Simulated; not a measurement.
# Al2H2 (singlet): one geometry, many settings at angle Al2–Al1–H3 = 72.4°

What do other methods and options give for Al2H2 (singlet) at this geometry, and how long do they take?

The runs use an electronic-structure code, Gaussian basis; the settings change from run to run.

11 further runs of the same task are left out: 2 for a mislabelled method, 7 that didn't finish, 2 set aside as unsound or not needed.

### Step 1. What is computed

The geometry derives from a PBE0/def2-TZVP stationary point (not a proven minimum). One angle is set to the value named; bond lengths are kept.

4 atoms, charge 0, spin multiplicity 1.

Atoms are counted from 1 here; the program's logs count them from 0.

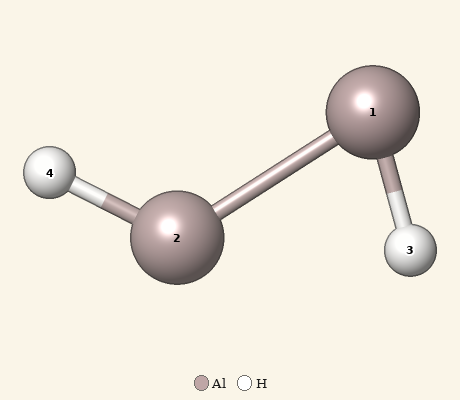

The structure; aluminium light grey, hydrogen white; atoms are numbered from 1 in the order of the file.

### Step 2. CCSDT on RHF/6-31G

in.yaml reads:

```yaml
crystal:
  periodic: [false, false, false]
  atoms:
    - {symbol: Al, position_ang: [0.000000, -0.684726, 1.152890]}
    - {symbol: Al, position_ang: [0.000000, 0.656296, -1.115026]}
    - {symbol: H, position_ang: [0.000000, 0.896116, 1.517737]}
    - {symbol: H, position_ang: [0.000000, -0.135091, -2.531317]}
basis:
  gaussian: {orbitals: 6-31G}
magnetization: {spin_polarized: false}
hamiltonian: {pseudopotentials: {relativity: none}}
correlation: {method: ccsdt, electrons: valence}
```

Command:

```
$ dft run in.yaml --threads 1 --pin off --events-out ev --progress --plain --max-ram 2393MiB
```

Log:

```text
Functional definition: HF
  name "HF"
  cite "Fock, Z. Phys. 61, 126 (1930) doi:10.1007/BF01340294"
  parent pbe
  exchange = exact_x
  correlation = 0
617 factors; integrals over basis functions are off by at most 1.9e-7 eV
mean field evaluation 1: about -13192.4722 eV, gradient 7.1e0 eV
mean field evaluation 2: about -13192.4748 eV, gradient 7.1e0 eV
mean field evaluation 4: about -13192.8863 eV, gradient 5.1e-1 eV
mean field evaluation 8: about -13192.8892 eV, gradient 5.0e-4 eV
mean field evaluation 16: about -13192.8892 eV, gradient 4.2e-6 eV
mean field evaluation 32: about -13188.3923 eV, gradient 3.2e-4 eV
mean field -13192.88918528 eV, -484.8297350975 hartree, gradient 4.2e-6 eV, S^2 0.000000; 0 other end points of the search recorded, 0 dependent functions left out; unrestricted orbitals would lower it
10 core orbitals not correlated: weight in the atoms' cores, before any rotation towards them, 1.000 or more for the frozen orbitals, at most 0.000 for the correlated occupied ones
reference -13192.88918528 eV, -484.8297350975 hartree; 4, 4 occupied and 16, 16 virtual orbitals, 617 factors
second order -1.90456578 eV of doubles, -0.00000000 eV of singles
cycle   1  -2.42838102 eV  change   -5.2e-1 eV  update   9.8e-2
cycle   2  -2.83045637 eV  change   -4.0e-1 eV  update   5.3e-2
cycle   3  -2.87260847 eV  change   -4.2e-2 eV  update   2.2e-2
cycle   4  -2.88372344 eV  change   -1.1e-2 eV  update   1.3e-2
cycle   5  -2.89164674 eV  change   -7.9e-3 eV  update   6.7e-3
cycle   6  -2.88991232 eV  change    1.7e-3 eV  update   3.1e-3
cycle   7  -2.88915618 eV  change    7.6e-4 eV  update   1.4e-3
cycle   8  -2.89026976 eV  change   -1.1e-3 eV  update   7.3e-4
cycle   9  -2.89041585 eV  change   -1.5e-4 eV  update   3.6e-4
cycle  10  -2.89006019 eV  change    3.6e-4 eV  update   1.6e-4
cycle  11  -2.89007562 eV  change   -1.5e-5 eV  update   6.5e-5
cycle  12  -2.89007631 eV  change   -6.8e-7 eV  update   3.3e-5
cycle  13  -2.89011044 eV  change   -3.4e-5 eV  update   1.7e-5
cycle  14  -2.89011146 eV  change   -1.0e-6 eV  update   9.0e-6
cycle  15  -2.89010511 eV  change    6.3e-6 eV  update   5.0e-6
cycle  16  -2.89010388 eV  change    1.2e-6 eV  update   2.7e-6
cycle  17  -2.89010525 eV  change   -1.4e-6 eV  update   1.4e-6
cycle  18  -2.89010620 eV  change   -9.5e-7 eV  update   6.6e-7
cycle  19  -2.89010665 eV  change   -4.5e-7 eV  update   3.4e-7
Total energy: -13195.77929192 eV, -484.9359445578 hartree
```

Wall time 0.75 s (1 thread of Arm Neoverse V1, shared host).

From the report: correlation -2.8901 eV; T1 0.036; largest double amplitude 0.24.

### Step 3. CCSDT on RHF/STO-3G

Changes to in.yaml since step 2:

```diff
@@ -8,5 +8,7 @@
 basis:
-  gaussian: {orbitals: 6-31G}
+  gaussian: {orbitals: STO-3G}
 magnetization: {spin_polarized: false}
-hamiltonian: {pseudopotentials: {relativity: none}}
-correlation: {method: ccsdt, electrons: valence}
+correlation: {method: ccsdt, electrons: outside_noble_gas}
+accuracy: high
+scf: {omitted_lower_state_checks: [cluster_reference]}
+output: {forces: true}
```

Launched as before.

Log:

```text
Functional definition: HF
  name "HF"
  cite "Fock, Z. Phys. 61, 126 (1930) doi:10.1007/BF01340294"
  parent pbe
  exchange = exact_x
  correlation = 0
these checks for a lower state are left out or cut short: cluster_reference
334 factors; integrals over basis functions are off by at most 4.7e-9 eV
mean field evaluation 1: about -13032.9741 eV, gradient 1.3e1 eV
mean field evaluation 2: about -13033.0045 eV, gradient 1.3e1 eV
mean field evaluation 4: about -13034.1532 eV, gradient 4.9e-1 eV
mean field evaluation 8: about -13034.1528 eV, gradient 6.5e-6 eV
mean field -13034.15281180 eV, -478.9962809674 hartree, gradient 1.7e-8 eV, S^2 0.000000; 0 other end points of the search recorded, 0 dependent functions left out; unrestricted orbitals would lower it
10 core orbitals not correlated: weight in the atoms' cores, before any rotation towards them, 1.000 or more for the frozen orbitals, at most 0.000 for the correlated occupied ones
reference -13034.15281180 eV, -478.9962809674 hartree; 4, 4 occupied and 6, 6 virtual orbitals, 334 factors
second order -1.54139378 eV of doubles, -0.00000000 eV of singles
cycle   1  -2.05585563 eV  change   -5.1e-1 eV  update   8.6e-2
cycle   2  -2.44655964 eV  change   -3.9e-1 eV  update   4.3e-2
cycle   3  -2.47107420 eV  change   -2.5e-2 eV  update   1.4e-2
cycle   4  -2.47957995 eV  change   -8.5e-3 eV  update   8.8e-3
cycle   5  -2.48696976 eV  change   -7.4e-3 eV  update   4.3e-3
cycle   6  -2.48612070 eV  change    8.5e-4 eV  update   1.7e-3
cycle   7  -2.48556498 eV  change    5.6e-4 eV  update   7.4e-4
cycle   8  -2.48607142 eV  change   -5.1e-4 eV  update   3.4e-4
cycle   9  -2.48614929 eV  change   -7.8e-5 eV  update   1.6e-4
cycle  10  -2.48602443 eV  change    1.2e-4 eV  update   5.4e-5
cycle  11  -2.48601638 eV  change    8.0e-6 eV  update   1.9e-5
cycle  12  -2.48600443 eV  change    1.2e-5 eV  update   9.1e-6
cycle  13  -2.48601064 eV  change   -6.2e-6 eV  update   4.4e-6
cycle  14  -2.48601194 eV  change   -1.3e-6 eV  update   1.7e-6
cycle  15  -2.48601173 eV  change    2.1e-7 eV  update   9.4e-7
cycle  16  -2.48601143 eV  change    3.0e-7 eV  update   4.4e-7
cycle  17  -2.48601130 eV  change    1.3e-7 eV  update   1.9e-7
cycle  18  -2.48601131 eV  change   -6.2e-9 eV  update   1.1e-7
cycle  19  -2.48601143 eV  change   -1.2e-7 eV  update   7.5e-8
cycle  20  -2.48601147 eV  change   -3.3e-8 eV  update   4.5e-8
cycle  21  -2.48601151 eV  change   -3.9e-8 eV  update   2.7e-8
cycle  22  -2.48601141 eV  change    9.9e-8 eV  update   1.2e-7
cycle  23  -2.48601138 eV  change    2.4e-8 eV  update   5.5e-8
cycle  24  -2.48601139 eV  change   -4.7e-9 eV  update   2.5e-8
cycle  25  -2.48601139 eV  change   -3.3e-9 eV  update   1.2e-8
cycle  26  -2.48601139 eV  change   5.6e-10 eV  update   5.2e-9
cycle  27  -2.48601139 eV  change    1.6e-9 eV  update   2.6e-9
cycle  28  -2.48601139 eV  change  -8.5e-10 eV  update   1.1e-9
cycle  29  -2.48601139 eV  change   -1.4e-9 eV  update  4.8e-10
cycle  30  -2.48601139 eV  change  -5.3e-10 eV  update  2.0e-10
the calculation of the forces begins
mean field evaluation 16: about -13034.1528 eV, gradient 1.7e-8 eV
Total energy: -13036.63882319 eV, -479.0876402010 hartree
Atom 0 at     0.000000    -0.684726     1.152890 Å, force    -0.000000     1.971960    -0.744652 eV/Å
Atom 1 at     0.000000     0.656296    -1.115026 Å, force     0.000000    -1.717499    -1.110408 eV/Å
Atom 2 at     0.000000     0.896116     1.517737 Å, force     0.000000    -0.982612     1.283407 eV/Å
Atom 3 at     0.000000    -0.135091    -2.531317 Å, force    -0.000000     0.728151     0.571652 eV/Å
Dipole moment:    -0.000000    -0.000754     0.032514 e Å
Checks for a lower state left out: cluster_reference
```

It took 0.51 s on 1 thread of Arm Neoverse V1, shared host.

From the report: correlation -2.4860 eV; T1 0.021; largest double amplitude 0.18.

### Step 4. BCCD/def2-SVPD

Changes to in.yaml since step 3:

```diff
@@ -8,7 +8,5 @@
 basis:
-  gaussian: {orbitals: STO-3G}
+  gaussian: {orbitals: def2-SVPD}
 magnetization: {spin_polarized: false}
-correlation: {method: ccsdt, electrons: outside_noble_gas}
-accuracy: high
-scf: {omitted_lower_state_checks: [cluster_reference]}
-output: {forces: true}
+hamiltonian: {xc: {name: r2SCAN}, pseudopotentials: {relativity: none}}
+correlation: {method: bccd, electrons: outside_noble_gas}
```

Same command.

Log:

```text
Functional definition: r2SCAN
  name "r2SCAN"
  cite "Furness, Kaplan, Ning, Perdew & Sun, J. Phys. Chem. Lett. 11, 8208 (2020) doi:10.1021/acs.jpclett.0c02405"
  cite "Furness, Kaplan, Ning, Perdew & Sun, J. Phys. Chem. Lett. 11, 9248 (2020) doi:10.1021/acs.jpclett.0c03077"
  parent r2scan
  parameter k0 = 0.174
  parameter k1 = 0.065
  parameter a1 = 4.9479
  exchange = r2scan_x(k0 = k0, k1 = k1, a1 = a1)
  correlation = r2scan_c
582 factors; integrals over basis functions are off by at most 1.1e-3 eV
mean field evaluation 1: about -13216.3697 eV, gradient 1.4e1 eV
mean field evaluation 2: about -13216.3681 eV, gradient 1.4e1 eV
mean field evaluation 4: about -13217.1948 eV, gradient 5.5e0 eV
mean field evaluation 8: about -13217.4629 eV, gradient 3.5e-1 eV
mean field evaluation 16: about -13217.4637 eV, gradient 1.6e-5 eV
mean field -13217.46365626 eV, -485.7328302489 hartree, gradient 2.0e-6 eV, S^2 0.000000; 0 other end points of the search recorded, 0 dependent functions left out; unrestricted orbitals would lower it
10 core orbitals not correlated: weight in the atoms' cores, before any rotation towards them, 1.000 or more for the frozen orbitals, at most 0.000 for the correlated occupied ones
reference -13189.88988892 eV, -484.7195129895 hartree; 4, 4 occupied and 50, 50 virtual orbitals, 582 factors
second order -3.64170384 eV of doubles, -0.16115002 eV of singles
cycle   1  -4.38245329 eV  change   -5.8e-1 eV  update   8.7e-2
cycle   2  -4.63388111 eV  change   -2.5e-1 eV  update   3.9e-2
cycle   3  -4.70181813 eV  change   -6.8e-2 eV  update   1.7e-2
cycle   4  -4.70447223 eV  change   -2.7e-3 eV  update   7.0e-3
cycle   5  -4.70500526 eV  change   -5.3e-4 eV  update   3.0e-3
cycle   6  -4.70454884 eV  change    4.6e-4 eV  update   1.4e-3
cycle   7  -4.70477378 eV  change   -2.2e-4 eV  update   7.4e-4
cycle   8  -4.70507112 eV  change   -3.0e-4 eV  update   3.7e-4
cycle   9  -4.70509419 eV  change   -2.3e-5 eV  update   1.7e-4
cycle  10  -4.70506359 eV  change    3.1e-5 eV  update   7.2e-5
cycle  11  -4.70507819 eV  change   -1.5e-5 eV  update   2.9e-5
cycle  12  -4.70508947 eV  change   -1.1e-5 eV  update   1.3e-5
cycle  13  -4.70509718 eV  change   -7.7e-6 eV  update   5.4e-6
Total energy: -13194.59498611 eV, -484.8924221217 hartree
```

Wall time 5.5 s (1 thread of Arm Neoverse V1, shared host).

From the report: correlation -4.7051 eV; largest double amplitude 0.18.

(Continued in part 2 of 2.)
